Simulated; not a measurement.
**EuYO₂: single-point calculation**

- system: EuYO₂ (R-3m, 4 atoms in the cell)
- method: DFT LDA+U, scalar-relativistic, plane waves, PAW, Ueff = 5 eV on Eu f, spin-polarised

The structure derives from a Materials Project entry. It belongs to a series of runs on one base structure; here: coarse mesh, to find the state of the open shells.

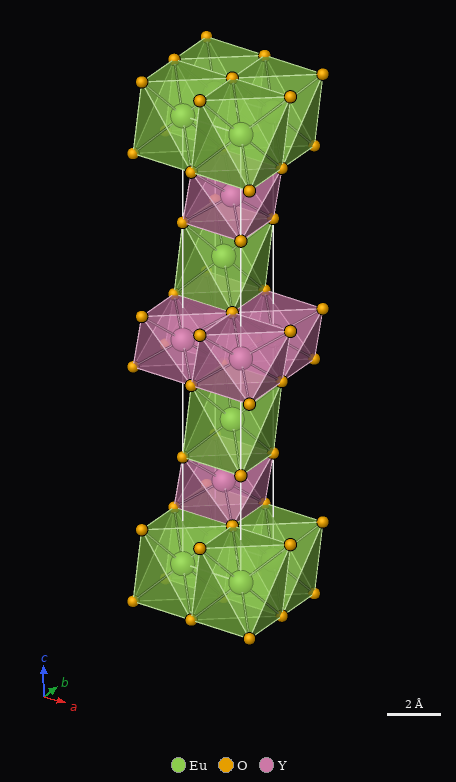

The structure as given in the input (polyhedral view of the cell 3 times as large as that of the calculation, set on its symmetry axes, seen slightly off an axis; polyhedra are completed across the faces of the cell). An atom can appear more than once, as a periodic image.

Results in brief:

```tsv
quantity	value
outcome	converged
space group (tolerance 0.01 Å)	R-3m (166)
electrons treated	40
free energy	−13428.3837 eV
Fermi energy	14.552 eV
gap on the k-point mesh	none (metallic)
net moment of the cell	7.25 μB
integrated absolute moment	7.36 μB
pressure	−8.22 GPa
largest force (length of the vector)	0.287 eV/Å
hardware	4 threads of Intel Xeon (Granite Rapids), 16 GiB of memory available, shared host
wall time	3.1 s (CPU time 9.2 s)
peak memory	0.51 GiB
```

DFT+U on an f shell has many self-consistent states, and spin–orbit coupling is left out here. The cell is under a tension of 8.2 GPa at this level, so it is not at its equilibrium volume.

Input file:
```yaml
crystal:
  lattice:
    - [1.7347813925, 1.0015765039, 5.8491250439]
    - [-1.7347813925, 1.0015765039, 5.8491250439]
    - [0.0, -2.0031530079, 5.8491250439]
  atoms:
    - { symbol: Eu, position: [0.0, 0.0, 0.0], spin: 7.0 }
    - { symbol: O, position: [0.238106, 0.238106, 0.238106] }
    - { symbol: O, position: [0.761894, 0.761894, 0.761894] }
    - { symbol: "Y", position: [0.5, 0.5, 0.5] }
basis:
  ecutwfc: 420
  ecutrho_ratio: 4
kpoints:
  mp_grid: { grid: [5, 5, 5] }
hamiltonian:
  xc: lda
  hubbard: { sites: [{ species: Eu, l: f, u_eff: 5.0 }] }
scf:
  occupations: { method: gaussian, width: 0.05 }
output:
  forces: true
  stress: true
  eigenvalues: true
  populations: true
  hubbard: { sites: [{ species: Eu, l: f }] }
magnetization:
  spin_polarized: true
```

Run as:
```bash
dft run input.yaml --threads 4 --pin off --max-ram 9216MiB --backend cpu --events-out ev --progress --plain --runs-dir out
```

Log:
```
basis.fft_grid_basis auto: the FFT boxes are laid along the combinations [[1, 0, -1], [0, 1, -1], [0, 0, 1]] of the cell's own vectors, 3.470, 3.470 and 6.183 Å long. The dense box has 24×24×45 points. Along the cell's own vectors, as sized, it would have 45×45×45, 3.52 times as many. Of the 12 symmetry operations that the crystal satisfies within crystal.symmetry.tolerance (time reversal apart; of a slab, those that keep its plane) the dense box along the cell's own vectors carries 12, and the one as laid loses 8 of those. basis.fft_grid_basis: typed keeps the cell's own vectors: state it where this run's energies or levels are differenced outside the engine with another run's, or held beside a run that keeps those vectors.
Eu: projections on atomic orbitals take those of the free atom [Kr 4d10] 4f7 5s2 5p6 5d0 6s2, of charge +0.00 (hamiltonian.pseudopotentials.projection_atoms); the dataset's partial waves leave at most 1.0e-3 of an orbital's norm unspanned inside its sphere
O: projections on atomic orbitals take those of the free atom [He] 2s2 2p4, of charge +0.00 (hamiltonian.pseudopotentials.projection_atoms); the dataset's partial waves leave at most 1.9e-8 of an orbital's norm unspanned inside its sphere
Y: projections on atomic orbitals take those of the free atom [Ar 3d10] 4s2 4p6 4d1 5s2, of charge +0.00 (hamiltonian.pseudopotentials.projection_atoms); the dataset's partial waves leave at most 3.7e-6 of an orbital's norm unspanned inside its sphere
Engine: dft, x86_64-unknown-linux-gnu
Pseudopotentials: kind: paw
Pseudopotential: Eu, paw, valence charge 17, recommended cutoff 420 eV (normal), Eu.paw
Pseudopotential: O, paw, valence charge 6, recommended cutoff 420 eV (normal), O.paw
Pseudopotential: Y, paw, valence charge 11, recommended cutoff 420 eV (normal), Y.paw
Functional definition: SPW92
  exchange = slater_x
  correlation = pw_c
Crystal: 4 atoms, lattice volume = 60.978 Å³
Basis set: ecut = 420 eV, 1183 PW (Γ), FFT grids on a1−a3, a2−a3, a3
Bands: 32, of which v1, the nominal top of the filled ones, is band 20 counted from 1 (19 counted from 0)
Symmetry: 12 space group operations
Space group: R-3m (ITA 166), of the structure as read, at distance tolerance 3.9e-5 Å
Magnetic group: BNS 166.97 (UNI 1327), of the structure as read, at distance tolerance 3.9e-5 Å
k-points: 19 of 125
Non-local potential: Eu, projectors of the file, l = 0: 3, l = 1: 2, l = 2: 2, l = 3: 3
Non-local potential: O, projectors of the file, l = 0: 2, l = 1: 2, l = 2: 1
Non-local potential: Y, projectors of the file, l = 0: 3, l = 1: 2, l = 2: 2, l = 3: 1
PAW form: soft (Blöchl's): semilocal exchange-correlation on the pseudo side does not see the compensation charge
PAW frozen core: Eu, regenerated for the run's functional, and the local potential with it (the file was generated under x = pbe(κ = 0.804, μ = 0.2195149727645171), c = pbe(β = 0.06672455060314922))
PAW frozen core: O, regenerated for the run's functional, and the local potential with it (the file was generated under x = pbe(κ = 0.804, μ = 0.2195149727645171), c = pbe(β = 0.06672455060314922))
PAW frozen core: Y, regenerated for the run's functional, and the local potential with it (the file was generated under x = pbe(κ = 0.804, μ = 0.2195149727645171), c = pbe(β = 0.06672455060314922))
PAW one-centre angular grid: Eu, 590 points (default); XC on 64 Gauss nodes
PAW one-centre angular grid: O, 110 points (default); XC on 64 Gauss nodes
PAW one-centre angular grid: Y, 590 points (default); XC on 64 Gauss nodes
Initial density: superposition of atomic densities (chi_scale 0.1, normalization cell, long waves kept (reshape's long-wave potential 0.15 eV rms))
Initial wavefunctions: pseudopotential atomic-orbital guess
Functional: x = slater, c = lda
SCF iter   1: F=—  HF=-13428.626204 eV  |F-HF|=—  |Δ(HF+E_count)|=         —  Δρ=4.24e-2 (↑4.24e-2 ↓3.91e-2)  dr2=7.79e0  dr2_m=3.68e-1  M=6.698 μB ∫|m|=6.811 μB  β_m=0.30  ethr=3.10e-3  ⟨swp⟩=5.9  Hψ=4860  notcnv=0  defer=23
preconditioner: auto → Kerker (q_TF=auto, 2.543 Å⁻¹)  [metal: Δε(μ)=0.032 eV  Ē_g=16.052 eV  σ=0.050 eV  W_gap=0.35  n_scr=22 (ndim 8)  ℏωp=28.5 eV  f_vac=0.000  D(μ)=2.52/eV (n_scr^D=22)]
spin=Collinear: Kerker preconditioning applied to the charge; magnetization (m = ρ↑ − ρ↓) channel mixes plain (no charge-response kernel on spin).
SCF iter   2: F=—  HF=-13428.231388 eV  |F-HF|=—  |Δ(HF+E_count)|=   3.95e-1  Δρ=2.99e-2 (↑2.99e-2 ↓2.70e-2)  dr2=4.20e0  dr2_m=1.81e-1  M=6.834 μB ∫|m|=6.918 μB  β_m=0.63  ethr=3.10e-3  ⟨swp⟩=2.1  Hψ=1974  notcnv=0
SCF iter   3: F=—  HF=-13428.277052 eV  |F-HF|=—  |Δ(HF+E_count)|=   4.57e-2  Δρ=1.89e-2 (↑1.89e-2 ↓8.62e-3)  dr2=3.21e-1  dr2_m=4.00e-2  M=7.196 μB ∫|m|=7.294 μB  β_m=0.69  ethr=3.10e-3  ⟨swp⟩=2.9  Hψ=3065  notcnv=0
SCF iter   4: F=—  HF=-13428.401779 eV  |F-HF|=—  |Δ(HF+E_count)|=   1.25e-1  Δρ=4.44e-3 (↑4.36e-3 ↓4.44e-3)  dr2=5.04e-2  dr2_m=9.83e-4  M=7.231 μB ∫|m|=7.331 μB  β_m=0.72  ethr=8.03e-4  ⟨swp⟩=3.4  Hψ=2920  notcnv=0
SCF iter   5: F=—  HF=-13428.374263 eV  |F-HF|=—  |Δ(HF+E_count)|=   2.75e-2  Δρ=1.84e-3 (↑1.57e-3 ↓1.84e-3)  dr2=7.46e-3  dr2_m=9.76e-5  M=7.273 μB ∫|m|=7.376 μB  β_m=0.66  ethr=1.26e-4  ⟨swp⟩=3.5  Hψ=2521  notcnv=0
SCF iter   6: F=—  HF=-13428.377250 eV  |F-HF|=—  |Δ(HF+E_count)|=   2.99e-3  Δρ=2.62e-3 (↑2.62e-3 ↓8.76e-4)  dr2=2.80e-3  dr2_m=1.14e-3  M=7.263 μB ∫|m|=7.369 μB  β_m=0.83  ethr=1.87e-5  ⟨swp⟩=2.7  Hψ=2361  notcnv=0
SCF iter   7: F=—  HF=-13428.382884 eV  |F-HF|=—  |Δ(HF+E_count)|=   5.63e-3  Δρ=1.16e-3 (↑1.16e-3 ↓5.48e-4)  dr2=1.59e-3  dr2_m=1.86e-4  M=7.254 μB ∫|m|=7.361 μB  β_m=0.92  ethr=6.99e-6  ⟨swp⟩=2.5  Hψ=2167  notcnv=0
SCF iter   8: F=—  HF=-13428.383643 eV  |F-HF|=—  |Δ(HF+E_count)|=   7.59e-4  Δρ=1.83e-4 (↑1.83e-4 ↓1.11e-4)  dr2=1.36e-4  dr2_m=4.22e-6  M=7.253 μB ∫|m|=7.362 μB  β_m=0.96  ethr=3.96e-6  ⟨swp⟩=2.4  Hψ=2133  notcnv=0
SCF iter   9: F=—  HF=-13428.383682 eV  |F-HF|=—  |Δ(HF+E_count)|=   3.93e-5  Δρ=1.46e-4 (↑1.46e-4 ↓2.18e-5)  dr2=1.64e-5  dr2_m=3.06e-6  M=7.254 μB ∫|m|=7.363 μB  β_m=0.98  ethr=3.40e-7  ⟨swp⟩=1.7  Hψ=1407  notcnv=0
Initial density: handed on by an earlier stage of this run
iter 1 solved again at ethr=7.16e-8 eV; its pass at ethr=2.50e-6 eV (dr2=2.86e-5 eV) is discarded
SCF iter   1: F=—  HF=-13428.383739 eV  |F-HF|=—  |Δ(HF+E_count)|=         —  Δρ=4.18e-4 (↑4.18e-4 ↓4.46e-5)  dr2=1.10e-4  dr2_m=2.54e-5  M=7.250 μB ∫|m|=7.360 μB  ethr=7.16e-8  ⟨swp⟩=2.4  Hψ=9042  notcnv=0
iteration 1: the SCF starts in the orbital order of the open f shells that the search before it chose, by its bands or by converging an SCF in each of two, with that order's moments; no other order was found more than 0.2 meV higher (one found slightly lower counts as degenerate)
preconditioner: auto → Resta (q_TF=auto, 2.543 Å⁻¹)  ε∞=4.2  [insulator: Δε(μ)=0.163 eV  Ē_g=16.013 eV  σ=0.050 eV  W_gap=0.82  n_scr=22 (ndim 8)  ℏωp=28.5 eV  f_vac=0.000  D(μ)=1.67/eV (n_scr^D=16)  ε∞_Penn≈4.2]
spin=Collinear: Resta preconditioning applied to the charge; magnetization (m = ρ↑ − ρ↓) channel mixes plain (no charge-response kernel on spin).
SCF iter   2: F=—  HF=-13428.383907 eV  |F-HF|=—  |Δ(HF+E_count)|=         —  Δρ=6.63e-4 (↑6.63e-4 ↓1.78e-4)  dr2=6.70e-4  dr2_m=4.23e-5  M=7.254 μB ∫|m|=7.364 μB  β_m=0.30  ethr=7.16e-8  ⟨swp⟩=3.2  Hψ=2606  notcnv=0
Mixer restart at iter 2: flushing history
SCF iter   3: F=—  HF=-13428.383762 eV  |F-HF|=—  |Δ(HF+E_count)|=   1.45e-4  Δρ=1.57e-4 (↑1.57e-4 ↓8.48e-5)  dr2=1.04e-4  dr2_m=1.03e-6  M=7.252 μB ∫|m|=7.362 μB  β_m=0.34  ethr=7.16e-8  ⟨swp⟩=2.2  Hψ=2243  notcnv=0
SCF iter   4: F=—  HF=-13428.383740 eV  |F-HF|=—  |Δ(HF+E_count)|=   2.16e-5  Δρ=3.99e-5 (↑2.88e-5 ↓3.99e-5)  dr2=1.01e-5  dr2_m=2.20e-7  M=7.251 μB ∫|m|=7.361 μB  β_m=0.51  ethr=7.16e-8  ⟨swp⟩=2.1  Hψ=1855  notcnv=0
SCF iter   5: F=—  HF=-13428.383737 eV  |F-HF|=—  |Δ(HF+E_count)|=   2.79e-6  Δρ=2.25e-5 (↑2.25e-5 ↓1.39e-5)  dr2=2.06e-7  dr2_m=1.10e-7  M=7.251 μB ∫|m|=7.360 μB  β_m=0.67  ethr=2.52e-8  ⟨swp⟩=1.9  Hψ=1534  notcnv=0
SCF iter   6: F=—  HF=-13428.383738 eV  |F-HF|=—  |Δ(HF+E_count)|=   7.18e-7  Δρ=1.91e-5 (↑1.91e-5 ↓8.00e-6)  dr2=2.10e-7  dr2_m=5.29e-8  M=7.250 μB ∫|m|=7.360 μB  β_m=0.80  ethr=5.16e-10  ⟨swp⟩=2.0  Hψ=1936  notcnv=0
SCF iter   7: F=—  HF=-13428.383739 eV  |F-HF|=—  |Δ(HF+E_count)|=   3.71e-7  Δρ=4.25e-6 (↑4.25e-6 ↓3.36e-6)  dr2=3.48e-8  dr2_m=5.41e-10  M=7.250 μB ∫|m|=7.360 μB  β_m=0.81  ethr=5.16e-10  ⟨swp⟩=2.0  Hψ=1939  notcnv=0
SCF iter   8: F=-13428.383739 eV  HF=-13428.383739 eV  |F-HF|=3.58e-9  |Δ(HF+E_count)|=  6.00e-11  Δρ=2.37e-6 (↑2.37e-6 ↓7.93e-7)  dr2=3.73e-9  dr2_m=9.13e-10  M=7.250 μB ∫|m|=7.360 μB  ethr=8.71e-11  ⟨swp⟩=2.7  Hψ=3951  notcnv=0
SCF 1 converged in 8 iterations: F = -13428.383739 eV  dr2 = 3.73e-9
  greatest PAW one-centre occupation: 1.000 electrons in one spin orbital (limit 2), on the Eu atom at site 0 (counted from 0), in its partial waves of l = 0
SCF converged after 17 iterations (9 of them in the search for the orbital order of the open f shells)
Magnetization: 7.2502 μB (23.6251 up, 16.3749 down)
Absolute magnetization: 7.3599 μB (∫|ρ↑−ρ↓|, with the PAW one-centre terms)
Spin contamination: 0.0154 ħ² per cell (⟨S²⟩ above its minimum at these occupations)
Per-site moments (μB) at R_I (Å): [(6.783318686060287, 1.076050245684985), (-0.02172894497250681, 0.9747634830194176), (-0.02172894497250774, 0.9747634830194178), (0.02048972911711756, 0.9747634830194176)]
Free energy (F): -13428.383739 eV
Harris-Foulkes:  -13428.383739 eV  (|F-HF|=3.58e-9)
Internal energy: -13428.381568 eV  (E = F + TS)
E sigma→0 (E₀):  -13428.382653 eV
Entropy (-TS):   -0.002170 eV (-0.543 meV/atom)
Fermi energy:    14.551615 eV
--- Per-component energies (eV) ---
  E_band       = 7.398738
  E_kinetic    = 1010.809312
  E_local      = -2681.133812  (includes V_loc(G=0)·N_el)
  E_nonlocal   = 635.734036
  E_hartree    = 1005.099667
  E_xc         = -496.282823
  E_vxc        = -592.628717  (∫ρ·V_xc dr)
  E_hubbard    = 0.232610  (on-site DFT+U / exact-exchange correction)
  E_vhub       = -16.901171  (the Hubbard potential's part of the band-sum identity)
  E_paw        = -9208.488082  (= ΣΔE_a)
  E_vpaw       = -358.688348  (= ΣTr[D̂ρ^β])
  E_aug_tail   = 0.004961  (compensation charges beyond the density's cutoff)
  E_ewald      = -3696.015753
  E_core_change = 1.658317  (= ΣΔE_core)
  E_smearing   = -0.002170  (= −TS)
  E_closure    = -0.000000  (closes the sum)
  Σ components = -13428.383739   (vs F -13428.383739, Δ=0.00e0)
--- Forces (eV/Å), atoms counted from 1 ---
  atom   1  Eu    -0.00000000     0.00000000     0.00000000
  atom   2  O      0.00000000     0.00000000    -0.28671996
  atom   3  O      0.00000000    -0.00000000     0.28671996
  atom   4  Y     -0.00000000     0.00000000     0.00000000
  max |Σ_I F_I| component: 4.21e-29 eV/Å
--- Stress (GPa, compression-positive) ---
       -7.855894       0.000000       0.000000
        0.000000      -7.855894       0.000000
        0.000000       0.000000      -8.954618
  P = ⅓ Tr σ = -8.2221 GPa (-82.221 kbar)
--- Band table (eV; the first three rows and the last of 38) ---
  k-point 0 ↑: bands = ["-28.5888", "-26.3733", "-9.3243", "-8.3991", "-8.3991", "-5.8582", "-5.0038", "-4.8098", "-4.8098", "-3.1620", "7.3926", "8.5057", "8.5057", "9.8343", "9.8743", "9.8743", "12.2518", "12.5557", "12.5557", "12.7331", "12.7335", "12.8673", "12.8673", "13.9511", "15.2253", "15.7069", "15.7069", "16.9121", "17.7802", "17.7802", "18.7134", "18.7134"]
  k-point 1 ↑: bands = ["-28.5599", "-26.3368", "-9.1491", "-8.8459", "-8.4604", "-5.8049", "-5.6129", "-4.9040", "-4.1710", "-3.5094", "7.9561", "8.5991", "8.7033", "9.0635", "9.6392", "9.6660", "12.3169", "12.4917", "12.5477", "12.6207", "12.6273", "12.6954", "12.8182", "14.9368", "15.2970", "16.4081", "16.7557", "16.7988", "16.8900", "18.5753", "18.8578", "19.2447"]
  k-point 2 ↑: bands = ["-28.5128", "-26.2756", "-9.4675", "-8.7792", "-8.5574", "-6.4128", "-5.4492", "-5.0531", "-3.9396", "-3.8766", "8.0806", "8.4984", "8.9187", "9.0550", "9.4474", "9.4526", "12.3192", "12.4269", "12.4553", "12.6104", "12.6228", "12.6785", "12.7907", "14.2851", "15.2265", "17.2589", "17.5247", "18.4848", "18.5229", "19.1846", "19.5048", "20.5037"]
  k-point 18 ↓: bands = ["-28.5381", "-23.3748", "-9.0486", "-8.8363", "-8.4376", "-5.2040", "-4.4859", "-2.6689", "-2.5726", "-2.3030", "8.1115", "8.3378", "8.7457", "9.6217", "9.8001", "9.8386", "14.4923", "15.9062", "16.5088", "17.1044", "17.6215", "18.2395", "18.8487", "19.2245", "19.5049", "20.6105", "21.3244", "21.5053", "21.8221", "22.0207", "22.0588", "22.1460"]
Occupation matrices written to [file]
--- Löwdin populations: 4 sites ---
  site symbol       q [e]    m [muB]
     0     Eu     16.7419     7.2201
     1      O      6.5488    -0.0251
     2      O      6.5488    -0.0251
     3      Y     10.0763     0.0748
  spilling = 0.002105 (of n_electrons = 40.000000)
--- Occupation matrices: 1 shell (run DFT+U table (all-electron-ortho-atomic); ε = 1.15e-3) ---
  Eu0 f_4F: site group D3d (-3m)
  Eu0 f_4F up     Tr n = 6.9263  λ = 0.986 0.986 0.986 0.990 0.992 0.993 0.993  [3× y(3x2-y2) 0.25 Eu(0.67) | z3 0.75 A2u(1.00) | 3× x(x2-3y2) 0.33 Eu(0.67)]
  Eu0 f_4F dn     Tr n = 0.0202  λ = 0.001 0.002 0.002 0.002 0.004 0.005 0.005  [4× x(x2-3y2) 0.25 Eu(0.50) | 3× z(x2-y2) 0.24 Eu(0.67)]
  Tr n, λ and their labels are of the run-group-symmetrised matrices; stabiliser: 12 of 24 elements of G0×{1,Θ} (closed), max defect 5.0e-15 at τ = 2.4e-4
```

File populations.tsv:
```
# site	symbol	l	j	q_up	q_dn
# orbitals = lowdin
# n_electrons = 40.000000
# spilling = 0.002105
# projection_atom_Eu: [Kr 4d10] 4f7 5s2 5p6 5d0 6s2
# projection_atom_O: [He] 2s2 2p4
# projection_atom_Y: [Ar 3d10] 4s2 4p6 4d1 5s2
0	Eu	0_5S	-	0.941560	0.940353
0	Eu	0_6S	-	0.168329	0.147134
0	Eu	1_5P	-	2.963648	2.945003
0	Eu	2_5D	-	0.971731	0.701056
0	Eu	3_4F	-	6.935748	0.027338
1	O	0_2S	-	0.833691	0.834568
1	O	1_2P	-	2.428149	2.452390
2	O	0_2S	-	0.833691	0.834568
2	O	1_2P	-	2.428149	2.452390
3	Y	0_4S	-	0.964627	0.963768
3	Y	0_5S	-	0.167795	0.164234
3	Y	1_4P	-	2.976980	2.976257
3	Y	2_4D	-	0.966138	0.896493
```

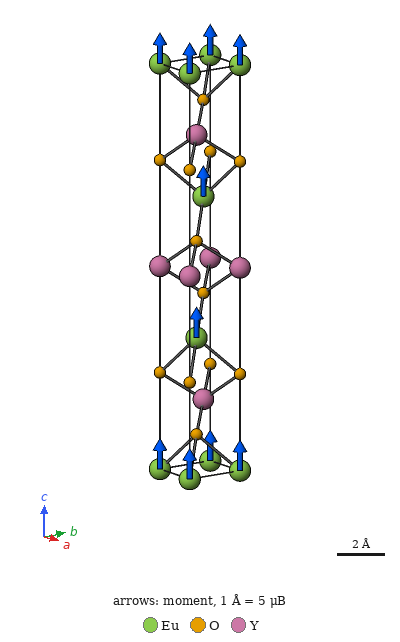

Magnetic moments of the sites as blue arrows (ball-and-stick view of the cell 3 times as large as that of the calculation, set on its symmetry axes, seen slightly off an axis); small moments hardly show. The run is collinear, so the axis drawn is arbitrary. Site moments: Eu1 (6.78 μB). They are counted near the atoms and needn't add up to the moment of the cell. Atoms are counted from 1 in the order of the input.

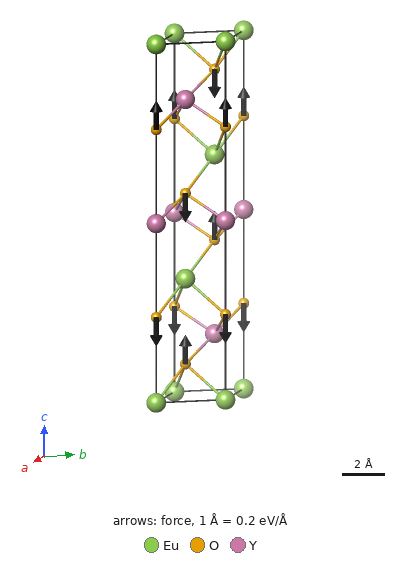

Forces on the atoms as black arrows (ball-and-stick view of the cell 3 times as large as that of the calculation, set on its symmetry axes, seen slightly off an axis). The largest act on O2, O3 (0.29 eV/Å). Atoms are counted from 1 in the order of the input and aren't labelled in the picture. The geometry is not a stationary point of this energy.
